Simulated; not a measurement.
The system is CaMnBi2, space group P4/nmm.

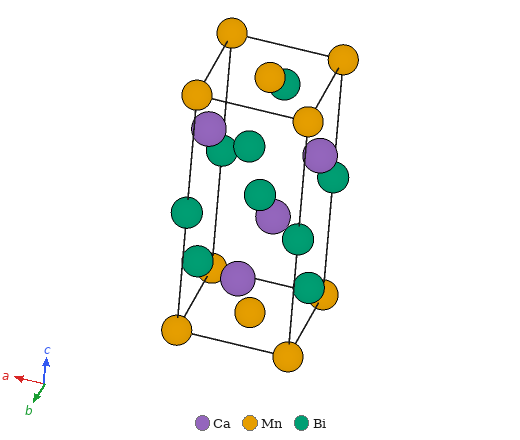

The structure (calcium purple, manganese orange, bismuth teal). Some periodic images of atoms are drawn too.

```xyz
8
Lattice="4.5000 0.0000 0.0000 0.0000 4.5000 0.0000 0.0000 0.0000 11.0800" Properties=species:S:1:pos:R:3 pbc="T T T"
Ca    0.0000    2.2500    8.0219
Ca    2.2500    0.0000    3.0581
Mn    0.0000    0.0000    0.0000
Mn    2.2500    2.2500    0.0000
Bi    0.0000    0.0000    5.5400
Bi    2.2500    2.2500    5.5400
Bi    0.0000    2.2500    1.7894
Bi    2.2500    0.0000    9.2906
```

Method: LDA; plane-wave spin-polarised DFT, collinear, default PAW files, self-consistent single point. Settings: cutoff 420 eV, 10×10×4 k-mesh, Fermi-Dirac occupations, smearing width 0.15 eV, initial order ferro ++, supercell matrix ([1, 0, 0], [0, 1, 0], [0, 0, 1]), start orbitals atoms, starting moments 0 0 3.5 3.5 0 0 0 0 μB. The run is spin-polarised. Functional: LDA. The cell is a database entry; whether it is the phase that this substance takes at low temperature was not checked, so the results belong to this structure alone.

In doubt: warnings of the run leave room for a lower electronic state, so energies may not be the lowest and differences between runs may mislead.

Question: Predict the site moment.

The site moments add up to 7.42 μB, near the cell's 7.79 μB; the rest lies between the atoms. Symmetry leaves 4 kinds of site among the 8 atoms, and equivalent atoms carry values of equal size. Of the site moment by atom, the largest in size is 3.77 μB, on Mn3.

Site moment by atom:

```
atom  site moment (μB)
 Ca1              0.00
 Ca2              0.00
 Mn3              3.77
 Mn4              3.77
 Bi5             -0.02
 Bi6             -0.02
 Bi7             -0.05
 Bi8             -0.05
```

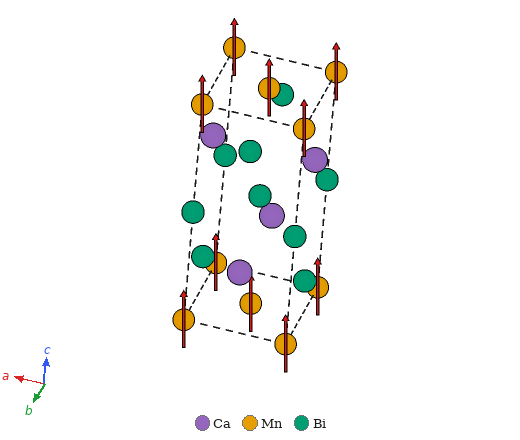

Site moment as arrows, the longest 3.77 μB. Up and down stand for the sign. Arrows give size and sign along the axis of quantisation, drawn up and down the page.

The run (SCF, LDA, spin-polarised, CaMnBi2, 8 atoms, k-mesh 10×10×4, cutoff 420 eV) took 12 s on 4 threads of AMD EPYC 9R45 (Zen 5), shared host.

[Logs and program files are shortened in this print: banners, set-up blocks, solver, clock and traceback lines can be left out without a mark of their own.]

[Logs are printed without paths, hosts, clocks, repeated set-up lines and the standing remarks that a program may print on its own settings, such as how far it seeks lower states.]

[Hosts, paths, dates, database ids (printed as entryN), source tags and the programs' standing remarks are cut or masked in the printed files.]

[Where a cell is said to come from a database of computed structures, the database is the Materials Project.]
